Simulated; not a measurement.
# C2H4NSb: one molecule under many settings, part 2 of 2

Gaussian basis; the settings change from run to run.

**8. BCCD(T)/def2-mTZVPP**

Set apart from the defaults: multiplicity 3, restricted open-shell orbitals, density fitting with def2-universal-jkfit, relativity set to scalar, high accuracy.

in.yaml

```yaml
crystal:
  periodic: [false, false, false]
  atoms:
    - {symbol: C, position_ang: [0.226951, 1.834930, 0.168543]}
    - {symbol: C, position_ang: [-0.122927, 0.702236, -0.396606]}
    - {symbol: N, position_ang: [-0.436930, -0.310824, -0.976376]}
    - {symbol: Sb, position_ang: [-0.867491, -2.084398, 0.002541]}
    - {symbol: H, position_ang: [1.273106, 2.073496, 0.300534]}
    - {symbol: H, position_ang: [-0.527078, 2.539808, 0.489608]}
    - {symbol: H, position_ang: [0.285129, -2.944550, -0.919759]}
    - {symbol: H, position_ang: [0.261441, -1.867797, 1.275715]}
basis:
  gaussian: {orbitals: def2-mTZVPP, fitting: {mean_field: def2-universal-jkfit}}
magnetization: {spin_polarized: false, initial_magnetization: 2}
hamiltonian: {xc: {name: HF}, pseudopotentials: {relativity: scalar}}
correlation: {method: bccd_t}
accuracy: high
```

Run with:

```sh
$ dft run in.yaml --threads 2 --pin off --events-out ev --progress --plain --max-ram 4352MiB
```

Standard output:

```text
Functional definition: HF
  name "HF"
  cite "Fock, Z. Phys. 61, 126 (1930) doi:10.1007/BF01340294"
  parent pbe
  exchange = exact_x
  correlation = 0
517 factors; integrals over basis functions are off by at most 6.9e-1 eV
mean field evaluation 1: about -10106.1715 eV, gradient 3.9e1 eV
mean field evaluation 2: about -10103.4160 eV, gradient 5.1e1 eV
mean field evaluation 4: about -10113.0731 eV, gradient 6.1e0 eV
mean field evaluation 8: about -10113.5433 eV, gradient 6.8e-1 eV
mean field evaluation 16: about -10113.0702 eV, gradient 6.2e0 eV
mean field evaluation 32: about -10109.4372 eV, gradient 7.4e0 eV
mean field evaluation 64: about -10110.5716 eV, gradient 4.3e0 eV
mean field evaluation 96: about -10110.0007 eV, gradient 2.4e0 eV
mean field evaluation 128: about -10107.9071 eV, gradient 1.8e1 eV
mean field evaluation 160: about -10112.6251 eV, gradient 9.9e0 eV
mean field evaluation 192: about -10112.1593 eV, gradient 5.6e0 eV
mean field evaluation 224: about -10113.5608 eV, gradient 5.5e-2 eV
mean field evaluation 256: about -10112.1394 eV, gradient 1.6e-2 eV
mean field evaluation 288: about -10106.8969 eV, gradient 2.7e1 eV
mean field evaluation 320: about -10109.0246 eV, gradient 3.8e0 eV
mean field evaluation 352: about -10109.2612 eV, gradient 8.2e0 eV
mean field evaluation 384: about -10108.9028 eV, gradient 3.1e0 eV
mean field evaluation 416: about -10107.0881 eV, gradient 5.8e0 eV
mean field evaluation 448: about -10106.9178 eV, gradient 2.1e1 eV
mean field -10113.56082675 eV, -371.6665051653 hartree, gradient 1.8e-8 eV, S^2 2.000000; 10 other end points of the search recorded, 0 dependent functions left out
mean field evaluation 480: about -10113.7708 eV, gradient 2.1e-1 eV
mean field evaluation 512: about -10113.8010 eV, gradient 7.8e-2 eV
mean field evaluation 544: about -10110.6170 eV, gradient 4.1e0 eV
mean field evaluation 576: about -10113.6103 eV, gradient 3.2e0 eV
determinant -10113.56082675 eV, -371.6665051653 hartree, with singles and doubles -10131.01356484 eV, -372.3078814603 hartree
determinant -10113.48959022 eV, -371.6638872713 hartree, with singles and doubles -10130.51526277 eV, -372.2895691968 hartree
determinant -10113.40252214 eV, -371.6606875782 hartree, with singles and doubles -10130.87890406 eV, -372.3029327678 hartree
determinant -10113.11820070 eV, -371.6502389579 hartree, with singles and doubles -10130.46184817 eV, -372.2876062464 hartree
determinant -10113.09152314 eV, -371.6492585756 hartree, with singles and doubles -10130.76725983 eV, -372.2988299181 hartree
determinant -10112.13940809 eV, -371.6142689932 hartree, with singles and doubles -10129.25138383 eV, -372.2431225026 hartree
determinant -10113.56082675 eV, -371.6665051653 hartree, with singles and doubles -10131.01978771 eV, -372.3081101465 hartree
determinant -10113.48959022 eV, -371.6638872713 hartree, with singles and doubles -10130.44059298 eV, -372.2868251327 hartree
determinant -10113.40252214 eV, -371.6606875782 hartree, with singles and doubles -10130.99981700 eV, -372.3073762366 hartree
determinant -10113.09152314 eV, -371.6492585756 hartree, with singles and doubles -10130.92042676 eV, -372.3044586988 hartree
7 core orbitals not correlated: weight in the atoms' cores, before any rotation towards them, 1.000 or more for the frozen orbitals, at most 0.000 for the correlated occupied ones
reference -10113.56082675 eV, -371.6665051653 hartree; 17, 15 occupied and 94, 96 virtual orbitals, 517 factors
second order -16.61241315 eV of doubles, -0.12299139 eV of singles
cycle   1  -17.39959267 eV  change    5.9e-2 eV  update   2.7e-2
cycle   2  -17.41587651 eV  change   -1.6e-2 eV  update   1.3e-2
cycle   3  -17.42100392 eV  change   -5.1e-3 eV  update   5.7e-3
cycle   4  -17.41432293 eV  change    6.7e-3 eV  update   3.3e-3
cycle   5  -17.41614642 eV  change   -1.8e-3 eV  update   2.1e-3
cycle   6  -17.41606461 eV  change    8.2e-5 eV  update   1.3e-3
cycle   7  -17.41560028 eV  change    4.6e-4 eV  update   7.6e-4
cycle   8  -17.41566139 eV  change   -6.1e-5 eV  update   5.6e-4
cycle   9  -17.41574878 eV  change   -8.7e-5 eV  update   3.8e-4
cycle  10  -17.41563242 eV  change    1.2e-4 eV  update   3.0e-4
cycle  11  -17.41569162 eV  change   -5.9e-5 eV  update   2.2e-4
cycle  12  -17.41554469 eV  change    1.5e-4 eV  update   1.7e-4
cycle  13  -17.41546602 eV  change    7.9e-5 eV  update   1.0e-4
cycle  14  -17.41551683 eV  change   -5.1e-5 eV  update   5.2e-5
cycle  15  -17.41546682 eV  change    5.0e-5 eV  update   3.4e-5
cycle  16  -17.41548106 eV  change   -1.4e-5 eV  update   2.0e-5
cycle  17  -17.41547997 eV  change    1.1e-6 eV  update   1.7e-5
cycle  18  -17.41547534 eV  change    4.6e-6 eV  update   1.2e-5
cycle  19  -17.41547890 eV  change   -3.6e-6 eV  update   9.7e-6
cycle  20  -17.41548095 eV  change   -2.0e-6 eV  update   7.5e-6
cycle  21  -17.41547625 eV  change    4.7e-6 eV  update   4.2e-6
cycle  22  -17.41547842 eV  change   -2.2e-6 eV  update   2.5e-6
cycle  23  -17.41547775 eV  change    6.7e-7 eV  update   1.2e-6
cycle  24  -17.41547752 eV  change    2.3e-7 eV  update   8.4e-7
cycle  25  -17.41547804 eV  change   -5.2e-7 eV  update   4.3e-7
cycle  26  -17.41547783 eV  change    2.1e-7 eV  update   2.6e-7
cycle  27  -17.41547785 eV  change   -2.5e-8 eV  update   1.4e-7
cycle  28  -17.41547787 eV  change   -2.0e-8 eV  update   7.7e-8
cycle  29  -17.41547786 eV  change    9.8e-9 eV  update   5.3e-8
cycle  30  -17.41547752 eV  change    3.4e-7 eV  update   1.3e-7
cycle  31  -17.41547755 eV  change   -3.4e-8 eV  update   4.2e-8
cycle  32  -17.41547751 eV  change    5.0e-8 eV  update   1.9e-8
cycle  33  -17.41547750 eV  change    3.3e-9 eV  update   1.2e-8
cycle  34  -17.41547750 eV  change   -1.3e-9 eV  update   7.3e-9
cycle  35  -17.41547750 eV  change    3.0e-9 eV  update   5.3e-9
cycle  36  -17.41547750 eV  change   -2.2e-9 eV  update   4.1e-9
cycle  37  -17.41547750 eV  change   -2.5e-9 eV  update   2.9e-9
perturbative correction -0.86861886 eV, -0.0319211544 hartree
Total energy: -10131.84492312 eV, -372.3384333134 hartree
Relativity: scalar
```

Run time: 5.1 min. Hardware: 2 threads of Intel Xeon Platinum 8375C at 2.90GHz, shared host; peak memory 3.3 GiB.

**9. PBE0-DH/def2-TZVPD**

Options: charge -1, multiplicity 2.

Changes to in.yaml since step 8:

```diff
@@ -12,6 +12,5 @@
 basis:
-  gaussian: {orbitals: def2-mTZVPP, fitting: {mean_field: def2-universal-jkfit}}
-magnetization: {spin_polarized: false, initial_magnetization: 2}
-hamiltonian: {xc: {name: HF}, pseudopotentials: {relativity: scalar}}
-correlation: {method: bccd_t}
-accuracy: high
+  gaussian: {orbitals: def2-TZVPD}
+total_charge: -1
+magnetization: {spin_polarized: true, initial_magnetization: 1}
+hamiltonian: {xc: {name: PBE0-DH}}
```

The command is unchanged.

Standard output:

```text
Functional definition: PBE0-DH
  name "PBE0-DH"
  cite "Brémond & Adamo, J. Chem. Phys. 135, 024106 (2011) doi:10.1063/1.3604569"
  cite "Perdew, Burke & Ernzerhof, Phys. Rev. Lett. 77, 3865 (1996) doi:10.1103/PhysRevLett.77.3865"
  parameter a = 1/2
  parameter c = 1/8
  exchange = (1 - a)*pbe_x + a*exact_x
  correlation = (1 - c)*pbe_c + c*(mp2_os + mp2_ss)
1511 factors; integrals over basis functions are off by at most 1.0e-3 eV
mean field evaluation 1: about -10154.5469 eV, gradient 2.0e1 eV
mean field evaluation 2: about -10154.5927 eV, gradient 2.0e1 eV
mean field evaluation 4: about -10156.4863 eV, gradient 1.9e0 eV
mean field evaluation 8: about -10156.5202 eV, gradient 1.7e-1 eV
mean field evaluation 16: about -10156.5213 eV, gradient 5.5e-3 eV
mean field evaluation 32: about -10156.5213 eV, gradient 5.0e-6 eV
mean field -10156.52127244 eV, -373.2452724247 hartree, gradient 5.0e-6 eV, S^2 0.754934; 4 other end points of the search recorded, 0 dependent functions left out
7 core orbitals not correlated: weight in the atoms' cores, before any rotation towards them, 1.000 or more for the frozen orbitals, at most 0.000 for the correlated occupied ones
reference -10156.52129954 eV, -373.2452734208 hartree; 17, 16 occupied and 179, 180 virtual orbitals, 1511 factors
second order -29.43695554 eV of doubles, -0.00000000 eV of singles
Total energy: -10160.20091899 eV, -373.3804969412 hartree
```

Run time: 14 s. Hardware: 2 threads of Intel Xeon Platinum 8375C at 2.90GHz, shared host; peak memory 0.7 GiB.

⟨S²⟩ 0.755.

**10. SVWN5/STO-3G**

Set apart from the defaults: high accuracy, the search for lower states set to full.

Changes to in.yaml since step 9:

```diff
@@ -12,5 +12,5 @@
 basis:
-  gaussian: {orbitals: def2-TZVPD}
-total_charge: -1
-magnetization: {spin_polarized: true, initial_magnetization: 1}
-hamiltonian: {xc: {name: PBE0-DH}}
+  gaussian: {orbitals: STO-3G}
+hamiltonian: {xc: {name: SVWN5}}
+accuracy: high
+scf: {lower_state_search: full}
```

Launched as before.

Standard output:

```text
Functional definition: SVWN5
  name "SVWN5"
  cite "Dirac, Proc. Camb. Phil. Soc. 26, 376 (1930) doi:10.1017/S0305004100016108"
  cite "Slater, Phys. Rev. 81, 385 (1951) doi:10.1103/PhysRev.81.385"
  cite "Vosko, Wilk & Nusair, Can. J. Phys. 58, 1200 (1980) doi:10.1139/p80-159"
  exchange = slater_x
  correlation = vwn5_c
715 factors; integrals over basis functions are off by at most 1.4e-8 eV
mean field evaluation 1: about -173553.4365 eV, gradient 1.8e1 eV
mean field evaluation 2: about -173553.2817 eV, gradient 1.8e1 eV
mean field evaluation 4: about -173554.3007 eV, gradient 4.2e0 eV
mean field evaluation 8: about -173554.3520 eV, gradient 7.5e-2 eV
mean field evaluation 16: about -173554.3521 eV, gradient 4.1e-6 eV
mean field -173554.35208171 eV, -6378.0047996378 hartree, gradient 9.1e-8 eV, S^2 0.000000; 0 other end points of the search recorded, 0 dependent functions left out
reference -173554.35208403 eV, -6378.0047997232 hartree; 37, 37 occupied and 9, 9 virtual orbitals, 715 factors
Total energy: -173554.35208403 eV, -6378.0047997232 hartree
```

Run time: 0.9 s. Hardware: 2 threads of Intel Xeon Platinum 8375C at 2.90GHz, shared host.

**11. All runs side by side**

```csv
level,charge,multiplicity,geometry,functions,energy (eV),time
rPW86-PBE/def2-mTZVP,0,1,relaxed,105,-10180.578,2.5 s
BHLYP/def2-SVP,1,2,relaxed,88,-10149.996,2.5 s
wB97X-V/STO-3G,0,1,relaxed,46,-173737.476,4.2 s
PBE-QIDH/def2-mTZVP,0,1,shaken,105,-10149.109,16 s
PBE0-DH/def2-mTZVP,0,1,relaxed,105,-10158.684,6 s
HSE06/def2-TZVPD,0,1,shaken,203,-10161.789,4.5 s
BCCD(T)/def2-mTZVPP,0,3,relaxed,118,-10131.845,5.1 min
PBE0-DH/def2-TZVPD,-1,2,relaxed,203,-10160.201,14 s
SVWN5/STO-3G,0,1,relaxed,46,-173554.352,0.9 s
```

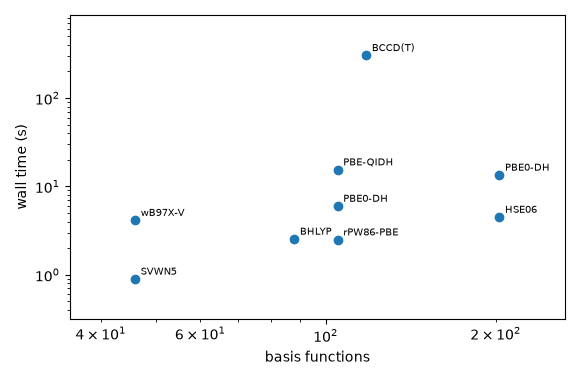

Wall time against the number of basis functions (shared host).

**12. Outcome**

This closing draws on all 2 parts.

| quantity | value |
| --- | --- |
| runs | 9 |
| quickest | SVWN5/STO-3G, 0.9 s |
| slowest | BCCD(T)/def2-mTZVPP, 5.1 min |
| spread of total energies, same state and geometry | 163578.8 eV |

In words: Run time spans a factor of 339, from SVWN5/STO-3G to BCCD(T)/def2-mTZVPP. The jobs differ in tasks and options as well as level. The totals spread over 163579 eV; they can't be compared across methods or bases. At the PBE0-D4/def2-TZVP geometry and in the same state, runs without warnings or point charges leave forces up to 4.09 eV/Å (wB97X-V/STO-3G), against 15.5 eV/Å where the atoms were moved.
